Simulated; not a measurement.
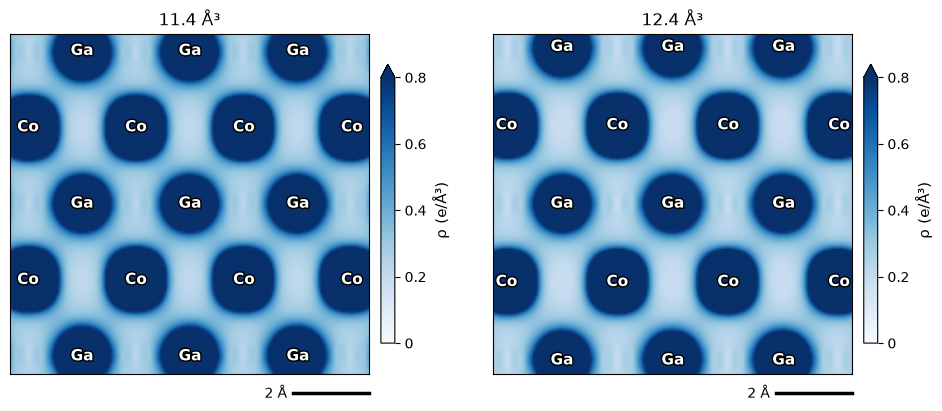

GaCo. The valence charge density (pseudo) of cells scaled evenly to different volumes (given per atom above each panel), on the (110) plane of each (indices in the axes of the cell below), at one length scale and on one colour scale.

Spin-polarised.

These are results of an electronic-structure code Kohn-Sham DFT of a periodic cell, r2SCAN, DFT+U, built-in PAW, not measurements.

The density is the valence pseudo-density of a PAW calculation; it isn't the true density close to the nuclei.

The largest cell:

```cif
data_structure
_symmetry_space_group_name_H-M 'P 1'
_symmetry_Int_Tables_number 1
_cell_length_a 2.9159
_cell_length_b 2.9159
_cell_length_c 2.9159
_cell_angle_alpha 90.000
_cell_angle_beta 90.000
_cell_angle_gamma 90.000
_cell_volume 24.79
loop_
_atom_site_label
_atom_site_type_symbol
_atom_site_fract_x
_atom_site_fract_y
_atom_site_fract_z
_atom_site_occupancy
Ga1 Ga 0.50000 0.50000 0.50000 1
Co1 Co 0.00000 0.00000 0.00000 1
```

| volume (Å³/atom) | Ga–Co contact in the plane (Å) | ρ at its midpoint (e/Å³) | pressure (GPa) | largest moment (μB) | 
| --- | --- | --- | --- | --- |
| 11.44 | 2.459 | 0.364 | 38.2 | 1.79 | 
| 11.92 | 2.492 | ? | ? | ? | 
| 12.40 | 2.525 | 0.326 | 22.1 | 1.88 | 

Q: Estimate the missing row, and compare with the calculation.

A: Over the known rows ln ρ falls by 1.67 per Å of Ga–Co distance (the line through the two), which gives 0.344 e/Å³ at 2.492 Å; the calculation gives 0.344 e/Å³. For the pressure, a straight line in volume between the neighbouring rows gives 30.2 GPa; the calculation gives 29.0, lower because pressure rises ever faster on compression. For the largest moment, a straight line in volume between the neighbouring rows gives 1.83 μB; the calculation gives 1.83.

Time and hardware: 3 timed runs behind this (r2SCAN+U single point; inputs of 2 atoms) took 43 to 57 s of wall time each, on one thread of Arm Neoverse V2. Launch command: `dft run input.yaml --threads 1 --pin off --max-ram 2560MiB --backend cpu --events-out ev --progress --plain --runs-dir out`. The hosts were shared with other jobs. The program was a development build.
